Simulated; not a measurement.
# AlBH₂ (singlet): one geometry, many settings at scale of all distances = 0.872

What do other methods and options give for AlBH₂ (singlet) at this geometry, and how long do they take?

Computed with an electronic-structure code, Gaussian basis. Level: the settings change from run to run.

13 further runs of the same task are left out: 1 for a mislabelled method, 10 that didn't finish, 2 set aside as unsound or not needed.

**1. What is computed**

The geometry derives from a PBE0/def2-TZVP stationary point (not a proven minimum). All distances are scaled together.

4 atoms, charge 0, spin multiplicity 1.

Atoms are counted from 1 here; the program's logs count them from 0.

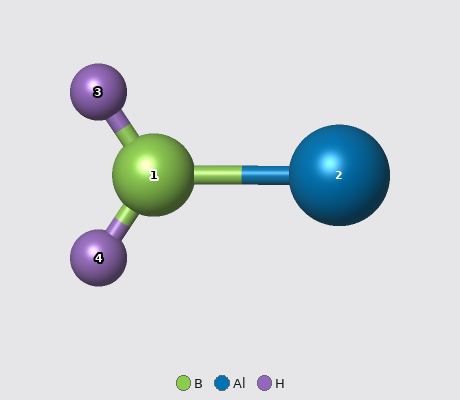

The geometry (boron green, aluminium blue, hydrogen purple); atoms are numbered from 1 in the order of the file.

**2. MP2 on RHF/6-31++G****

Contents of in.yaml:

```yaml
crystal:
  periodic: [false, false, false]
  atoms:
    - {symbol: B, position_ang: [0.000000, 0.000000, 1.294733]}
    - {symbol: Al, position_ang: [0.000000, 0.000000, -0.658940]}
    - {symbol: H, position_ang: [0.000000, 0.876343, 1.876039]}
    - {symbol: H, position_ang: [0.000000, -0.876343, 1.876039]}
basis:
  gaussian: {orbitals: "6-31++G**"}
magnetization: {spin_polarized: false}
correlation: {method: mp2, electrons: all}
```

Run with:

```sh
$ dft run in.yaml --threads 1 --pin off --events-out ev --progress --plain --max-ram 2393MiB
```

Standard output:

```text
Functional definition: HF
  name "HF"
  cite "Fock, Z. Phys. 61, 126 (1930) doi:10.1007/BF01340294"
  parent pbe
  exchange = exact_x
  correlation = 0
458 factors; integrals over basis functions are off by at most 1.1e-3 eV
mean field evaluation 1: about -7274.2401 eV, gradient 3.3e1 eV
mean field evaluation 2: about -7274.2480 eV, gradient 3.3e1 eV
mean field evaluation 4: about -7279.5730 eV, gradient 3.2e0 eV
mean field evaluation 8: about -7279.7547 eV, gradient 5.9e-2 eV
mean field evaluation 16: about -7281.1297 eV, gradient 3.6e0 eV
mean field evaluation 32: about -7281.7233 eV, gradient 1.1e1 eV
mean field -7282.43027227 eV, -267.6243762975 hartree, gradient 2.1e-6 eV, S^2 0.000000; 3 other end points of the search recorded, 0 dependent functions left out; unrestricted orbitals would lower it
reference -7282.43027227 eV, -267.6243762975 hartree; 10, 10 occupied and 44, 44 virtual orbitals, 458 factors
second order -3.89731313 eV of doubles, -0.00000000 eV of singles
Total energy: -7286.32758540 eV, -267.7675999133 hartree
```

It took 0.42 s on 1 thread of Arm Neoverse V2, shared host.

**3. BCCD(T) on UHF/STO-3G**

Changes to in.yaml since step 2:

```diff
@@ -8,4 +8,4 @@
 basis:
-  gaussian: {orbitals: "6-31++G**"}
-magnetization: {spin_polarized: false}
-correlation: {method: mp2, electrons: all}
+  gaussian: {orbitals: STO-3G, fitting: {mean_field: def2-universal-jkfit}}
+magnetization: {spin_polarized: true, initial_magnetization: 0}
+correlation: {method: bccd_t, electrons: all, diis_vectors: 4}
```

The command is unchanged.

Standard output:

```text
Functional definition: HF
  name "HF"
  cite "Fock, Z. Phys. 61, 126 (1930) doi:10.1007/BF01340294"
  parent pbe
  exchange = exact_x
  correlation = 0
239 factors; integrals over basis functions are off by at most 7.0e-3 eV
mean field evaluation 1: about -7194.1239 eV, gradient 6.9e0 eV
mean field evaluation 2: about -7194.5552 eV, gradient 1.8e0 eV
mean field evaluation 4: about -7194.5859 eV, gradient 6.7e-2 eV
mean field evaluation 8: about -7194.6600 eV, gradient 4.5e-1 eV
mean field evaluation 16: about -7193.7052 eV, gradient 3.5e0 eV
mean field evaluation 32: about -7194.5859 eV, gradient 6.4e-4 eV
mean field evaluation 64: about -7193.8501 eV, gradient 5.1e-1 eV
mean field evaluation 96: about -7194.1747 eV, gradient 1.1e0 eV
mean field evaluation 128: about -7190.0481 eV, gradient 1.1e1 eV
mean field evaluation 160: about -7193.8531 eV, gradient 8.0e-3 eV
mean field evaluation 192: about -7193.5521 eV, gradient 2.5e0 eV
mean field evaluation 224: about -7187.2056 eV, gradient 1.3e1 eV
mean field evaluation 256: about -7193.8531 eV, gradient 3.8e-6 eV
mean field -7194.74034275 eV, -264.4018308259 hartree, gradient 2.8e-6 eV, S^2 0.547035; 11 other end points of the search recorded, 0 dependent functions left out
determinant -7194.74034275 eV, -264.4018308259 hartree, with singles and doubles -7196.73105362 eV, -264.4749881010 hartree
determinant -7193.85307396 eV, -264.3692242994 hartree, with singles and doubles -7196.21427107 eV, -264.4559966927 hartree
determinant -7189.77968744 eV, -264.2195301057 hartree, with singles and doubles -7193.57652874 eV, -264.3590614501 hartree
determinant -7194.74034275 eV, -264.4018308259 hartree, with singles and doubles -7196.75750635 eV, -264.4759602209 hartree
determinant -7193.85307396 eV, -264.3692242994 hartree, with singles and doubles -7196.32966137 eV, -264.4602372079 hartree
reference -7194.74034275 eV, -264.4018308259 hartree; 10, 10 occupied and 6, 6 virtual orbitals, 239 factors
second order -1.35724490 eV of doubles, -0.00000000 eV of singles
cycle   1  -2.06096443 eV  change   -4.4e-2 eV  update   1.9e-2
cycle   2  -2.02659434 eV  change    3.4e-2 eV  update   9.5e-3
cycle   3  -2.01734806 eV  change    9.2e-3 eV  update   4.2e-3
cycle   4  -2.01821380 eV  change   -8.7e-4 eV  update   2.6e-3
cycle   5  -2.01869053 eV  change   -4.8e-4 eV  update   2.1e-3
cycle   6  -2.01858660 eV  change    1.0e-4 eV  update   1.8e-3
cycle   7  -2.01839568 eV  change    1.9e-4 eV  update   1.6e-3
cycle   8  -2.01862268 eV  change   -2.3e-4 eV  update   1.5e-3
cycle   9  -2.02031520 eV  change   -1.7e-3 eV  update   1.4e-3
cycle  10  -2.02231988 eV  change   -2.0e-3 eV  update   1.3e-3
cycle  11  -2.02328430 eV  change   -9.6e-4 eV  update   1.2e-3
cycle  12  -2.02586401 eV  change   -2.6e-3 eV  update   1.1e-3
cycle  13  -2.02520406 eV  change    6.6e-4 eV  update   1.0e-3
cycle  14  -2.03183525 eV  change   -6.6e-3 eV  update   8.5e-4
cycle  15  -2.02299576 eV  change    8.8e-3 eV  update   1.7e-3
cycle  16  -2.02432963 eV  change   -1.3e-3 eV  update   4.2e-4
cycle  17  -2.02312542 eV  change    1.2e-3 eV  update   4.1e-4
cycle  18  -2.02374149 eV  change   -6.2e-4 eV  update   2.5e-4
cycle  19  -2.02329434 eV  change    4.5e-4 eV  update   2.0e-4
cycle  20  -2.02342667 eV  change   -1.3e-4 eV  update   1.5e-4
cycle  21  -2.02324047 eV  change    1.9e-4 eV  update   1.4e-4
cycle  22  -2.02333141 eV  change   -9.1e-5 eV  update   1.0e-4
cycle  23  -2.02324367 eV  change    8.8e-5 eV  update   6.4e-5
cycle  24  -2.02322303 eV  change    2.1e-5 eV  update   2.8e-5
cycle  25  -2.02319894 eV  change    2.4e-5 eV  update   1.1e-5
perturbative correction -0.02009761 eV, -0.0007385734 hartree
Total energy: -7196.78363930 eV, -264.4769205891 hartree
```

Wall time 1.1 s (1 thread of Arm Neoverse V2, shared host).

From the report: ⟨S²⟩ of the determinant 0.547 (pure singlet: 0.00); correlation -2.0433 eV; largest double amplitude 0.11. The determinant is far from a pure spin state, so its energy mixes those of several spin states (harmless only where they are near-degenerate, as at dissociation).

**4. BCCD on RHF/cc-pVDZ**

Contents of in.yaml:

```yaml
crystal:
  periodic: [false, false, false]
  atoms:
    - {symbol: B, position_ang: [0.000000, 0.000000, 1.294733]}
    - {symbol: Al, position_ang: [0.000000, 0.000000, -0.658940]}
    - {symbol: H, position_ang: [0.000000, 0.876343, 1.876039]}
    - {symbol: H, position_ang: [0.000000, -0.876343, 1.876039]}
basis:
  gaussian: {orbitals: cc-pVDZ}
magnetization: {spin_polarized: false}
correlation: {method: bccd, electrons: outside_noble_gas}
output: {forces: true}
```

Same command.

Standard output:

```text
Functional definition: HF
  name "HF"
  cite "Fock, Z. Phys. 61, 126 (1930) doi:10.1007/BF01340294"
  parent pbe
  exchange = exact_x
  correlation = 0
399 factors; integrals over basis functions are off by at most 7.0e-4 eV
mean field evaluation 1: about -7275.8526 eV, gradient 2.6e1 eV
mean field evaluation 2: about -7275.8538 eV, gradient 2.6e1 eV
mean field evaluation 4: about -7279.8488 eV, gradient 3.0e0 eV
mean field evaluation 8: about -7280.0142 eV, gradient 4.6e-2 eV
mean field evaluation 16: about -7281.3967 eV, gradient 3.5e0 eV
mean field evaluation 32: about -7277.2295 eV, gradient 1.0e-2 eV
mean field evaluation 64: about -7272.7923 eV, gradient 1.1e-4 eV
mean field evaluation 96: about -7255.2588 eV, gradient 3.4e-1 eV
mean field -7282.67515714 eV, -267.6333756503 hartree, gradient 1.6e-6 eV, S^2 0.000000; 3 other end points of the search recorded, 0 dependent functions left out; unrestricted orbitals would lower it
determinant -7282.67515714 eV, -267.6333756503 hartree, with singles and doubles -7287.06805539 eV, -267.7948116833 hartree
determinant -7280.01405457 eV, -267.5355819346 hartree, with singles and doubles -7285.12329828 eV, -267.7233431778 hartree
6 core orbitals not correlated: weight in the atoms' cores, before any rotation towards them, 1.000 or more for the frozen orbitals, at most 0.000 for the correlated occupied ones
reference -7282.67515714 eV, -267.6333756503 hartree; 4, 4 occupied and 32, 32 virtual orbitals, 399 factors
second order -3.37655894 eV of doubles, -0.00000000 eV of singles
cycle   1  -4.39129453 eV  change    1.6e-3 eV  update   2.9e-3
cycle   2  -4.39060216 eV  change    6.9e-4 eV  update   1.6e-3
cycle   3  -4.39075207 eV  change   -1.5e-4 eV  update   1.2e-3
cycle   4  -4.39127028 eV  change   -5.2e-4 eV  update   5.8e-4
cycle   5  -4.39158119 eV  change   -3.1e-4 eV  update   2.1e-4
cycle   6  -4.39170165 eV  change   -1.2e-4 eV  update   7.1e-5
cycle   7  -4.39176740 eV  change   -6.6e-5 eV  update   2.2e-5
cycle   8  -4.39177977 eV  change   -1.2e-5 eV  update   6.2e-6
cycle   9  -4.39177767 eV  change    2.1e-6 eV  update   2.0e-6
cycle  10  -4.39177682 eV  change    8.5e-7 eV  update   5.4e-7
the calculation of the forces begins
Total energy: -7287.06693396 eV, -267.7947704716 hartree
Atom 0 at     0.000000     0.000000     1.294733 Å, force    -0.000000    -0.000000    -2.523237 eV/Å
Atom 1 at     0.000000     0.000000    -0.658940 Å, force     0.000000    -0.000000    -3.887363 eV/Å
Atom 2 at     0.000000     0.876343     1.876039 Å, force     0.000000     4.888794     3.205300 eV/Å
Atom 3 at     0.000000    -0.876343     1.876039 Å, force     0.000000    -4.888794     3.205300 eV/Å
Dipole moment:    -0.000000     0.000000     0.303083 e Å
```

It took 1.1 s on 1 thread of Arm Neoverse V2, shared host.

From the report: correlation -4.3918 eV; largest double amplitude 0.11.

**5. HF/STO-3G**

Changes to in.yaml since step 4:

```diff
@@ -8,5 +8,5 @@
 basis:
-  gaussian: {orbitals: cc-pVDZ}
-magnetization: {spin_polarized: false}
-correlation: {method: bccd, electrons: outside_noble_gas}
-output: {forces: true}
+  gaussian: {orbitals: STO-3G, fitting: {mean_field: def2-universal-jkfit}}
+magnetization: {spin_polarized: true, initial_magnetization: 0}
+hamiltonian: {xc: hf}
+output: {forces: true, orbitals: {seedname: orbitals}}
```

Same command.

Standard output:

```text
Functional definition: HF
  name "HF"
  cite "Fock, Z. Phys. 61, 126 (1930) doi:10.1007/BF01340294"
  parent pbe
  exchange = exact_x
  correlation = 0
239 factors; integrals over basis functions are off by at most 7.0e-3 eV
mean field evaluation 1: about -7194.1239 eV, gradient 6.9e0 eV
mean field evaluation 2: about -7194.5552 eV, gradient 1.8e0 eV
mean field evaluation 4: about -7194.5859 eV, gradient 6.7e-2 eV
mean field evaluation 8: about -7194.6600 eV, gradient 4.5e-1 eV
mean field evaluation 16: about -7193.8152 eV, gradient 1.2e0 eV
mean field evaluation 32: about -7193.2682 eV, gradient 6.3e0 eV
mean field -7194.74034275 eV, -264.4018308259 hartree, gradient 2.6e-5 eV, S^2 0.547035; 5 other end points of the search recorded, 0 dependent functions left out
the calculation of the forces begins
reference -7194.74034275 eV, -264.4018308259 hartree; 10, 10 occupied and 6, 6 virtual orbitals, 239 factors
Total energy: -7194.74034275 eV, -264.4018308259 hartree
Atom 0 at     0.000000     0.000000     1.294733 Å, force     0.000000     0.000000    -2.699767 eV/Å
Atom 1 at     0.000000     0.000000    -0.658940 Å, force     0.000000    -0.000000    -2.360421 eV/Å
Atom 2 at     0.000000     0.876343     1.876039 Å, force    -0.000000     4.088064     2.530094 eV/Å
Atom 3 at     0.000000    -0.876343     1.876039 Å, force    -0.000000    -4.088064     2.530094 eV/Å
Dipole moment:    -0.000000    -0.000000    -0.406049 e Å
```

Run time: 0.15 s. Hardware: 1 thread of Arm Neoverse V2, shared host.

From the report: ⟨S²⟩ of the determinant 0.547 (pure singlet: 0.00). The determinant is far from a pure spin state, so its energy mixes those of several spin states (harmless only where they are near-degenerate, as at dissociation).

**6. BCCD/cc-pVDZ**

Contents of in.yaml:

```yaml
crystal:
  periodic: [false, false, false]
  atoms:
    - {symbol: B, position_ang: [0.000000, 0.000000, 1.294733]}
    - {symbol: Al, position_ang: [0.000000, 0.000000, -0.658940]}
    - {symbol: H, position_ang: [0.000000, 0.876343, 1.876039]}
    - {symbol: H, position_ang: [0.000000, -0.876343, 1.876039]}
basis:
  gaussian: {orbitals: cc-pVDZ, fitting: {mean_field: def2-universal-jkfit}}
magnetization: {spin_polarized: false}
hamiltonian: {xc: {name: PBE0}}
correlation: {method: bccd, electrons: outside_noble_gas}
```

The command is unchanged.

Standard output:

```text
Functional definition: PBE0
  name "PBE0"
  cite "Adamo & Barone, J. Chem. Phys. 110, 6158 (1999) doi:10.1063/1.478522"
  cite "Perdew, Burke & Ernzerhof, Phys. Rev. Lett. 77, 3865 (1996) doi:10.1103/PhysRevLett.77.3865"
  parent pbe
  parameter a = 0.25
  parameter kappa = 0.804
  parameter beta = 0.06672455060314922
  exchange = (1 - a)*pbe_x(kappa = kappa, mu = beta*pi^2/3) + a*exact_x
  correlation = pbe_c(beta = beta)
239 factors; integrals over basis functions are off by at most 1.7e-1 eV
mean field evaluation 1: about -7281.1121 eV, gradient 5.4e1 eV
mean field evaluation 2: about -7281.1127 eV, gradient 5.4e1 eV
mean field evaluation 4: about -7295.9330 eV, gradient 1.9e1 eV
mean field evaluation 8: about -7297.3936 eV, gradient 1.4e-1 eV
mean field evaluation 16: about -7281.1121 eV, gradient 5.4e1 eV
mean field evaluation 32: about -7297.3922 eV, gradient 2.3e-1 eV
mean field evaluation 64: about -7283.8952 eV, gradient 1.1e0 eV
mean field -7297.39369080 eV, -268.1742717859 hartree, gradient 9.3e-7 eV, S^2 0.000000; 5 other end points of the search recorded, 0 dependent functions left out; unrestricted orbitals would lower it
6 core orbitals not correlated: weight in the atoms' cores, before any rotation towards them, 1.000 or more for the frozen orbitals, at most 0.000 for the correlated occupied ones
reference -7282.52871068 eV, -267.6279938423 hartree; 4, 4 occupied and 32, 32 virtual orbitals, 239 factors
second order -3.45625501 eV of doubles, -0.07545410 eV of singles
cycle   1  -4.19147681 eV  change   -6.6e-1 eV  update   7.3e-2
cycle   2  -4.47269004 eV  change   -2.8e-1 eV  update   3.3e-2
cycle   3  -4.48750461 eV  change   -1.5e-2 eV  update   1.3e-2
cycle   4  -4.48982376 eV  change   -2.3e-3 eV  update   6.5e-3
cycle   5  -4.49223122 eV  change   -2.4e-3 eV  update   3.7e-3
cycle   6  -4.49272981 eV  change   -5.0e-4 eV  update   2.0e-3
cycle   7  -4.49352672 eV  change   -8.0e-4 eV  update   7.9e-4
cycle   8  -4.49381130 eV  change   -2.8e-4 eV  update   2.8e-4
cycle   9  -4.49371000 eV  change    1.0e-4 eV  update   9.5e-5
cycle  10  -4.49373014 eV  change   -2.0e-5 eV  update   3.1e-5
cycle  11  -4.49372204 eV  change    8.1e-6 eV  update   1.3e-5
cycle  12  -4.49372263 eV  change   -5.9e-7 eV  update   5.1e-6
Total energy: -7287.02243331 eV, -267.7931351029 hartree
```

Run time: 1.9 s. Hardware: 1 thread of Arm Neoverse V2, shared host.

From the report: correlation -4.4937 eV; largest double amplitude 0.11.

**7. CISDT/6-31G**

Contents of in.yaml:

```yaml
crystal:
  periodic: [false, false, false]
  atoms:
    - {symbol: B, position_ang: [0.000000, 0.000000, 1.294733]}
    - {symbol: Al, position_ang: [0.000000, 0.000000, -0.658940]}
    - {symbol: H, position_ang: [0.000000, 0.876343, 1.876039]}
    - {symbol: H, position_ang: [0.000000, -0.876343, 1.876039]}
basis:
  gaussian: {orbitals: 6-31G}
correlation: {active_space: {ras: {orbitals: [4, 0, 16], electrons: 8, max_holes: 3, max_particles: 3}, fixed_orbitals: true}}
scf: {lower_state_search: full}
output: {forces: true}
```

The command is unchanged.

Standard output:

```text
Functional definition: HF
  name "HF"
  cite "Fock, Z. Phys. 61, 126 (1930) doi:10.1007/BF01340294"
  parent pbe
  exchange = exact_x
  correlation = 0
328 factors; integrals over basis functions are off by at most 1.8e-4 eV
mean field evaluation 1: about -7281.3732 eV, gradient 9.7e0 eV
mean field evaluation 2: about -7281.3716 eV, gradient 9.7e0 eV
mean field evaluation 4: about -7281.8322 eV, gradient 5.1e-1 eV
mean field evaluation 8: about -7281.8335 eV, gradient 2.1e-4 eV
mean field evaluation 16: about -7279.4728 eV, gradient 1.6e0 eV
mean field -7281.83348863 eV, -267.6024449030 hartree, gradient 2.4e-6 eV, S^2 0.000000; 2 other end points of the search recorded, 0 dependent functions left out
reference -7281.83348863 eV, -267.6024449030 hartree; 10, 10 occupied and 16, 16 virtual orbitals, 328 factors
state -7284.43547456 eV, -267.6980661222 hartree
the calculation of the forces begins
Total energy: -7284.43547456 eV, -267.6980661222 hartree
Atom 0 at     0.000000     0.000000     1.294733 Å, force    -0.000000    -0.000000    -1.888796 eV/Å
Atom 1 at     0.000000     0.000000    -0.658940 Å, force     0.000000     0.000000    -4.118092 eV/Å
Atom 2 at     0.000000     0.876343     1.876039 Å, force    -0.000000     4.669088     3.003444 eV/Å
Atom 3 at     0.000000    -0.876343     1.876039 Å, force    -0.000000    -4.669088     3.003444 eV/Å
Dipole moment:    -0.000000    -0.000000     0.375963 e Å
```

Run time: 0.99 s. Hardware: 1 thread of Arm Neoverse V2, shared host.

From the report: 28,313 determinants.

(Continued in part 2 of 2.)
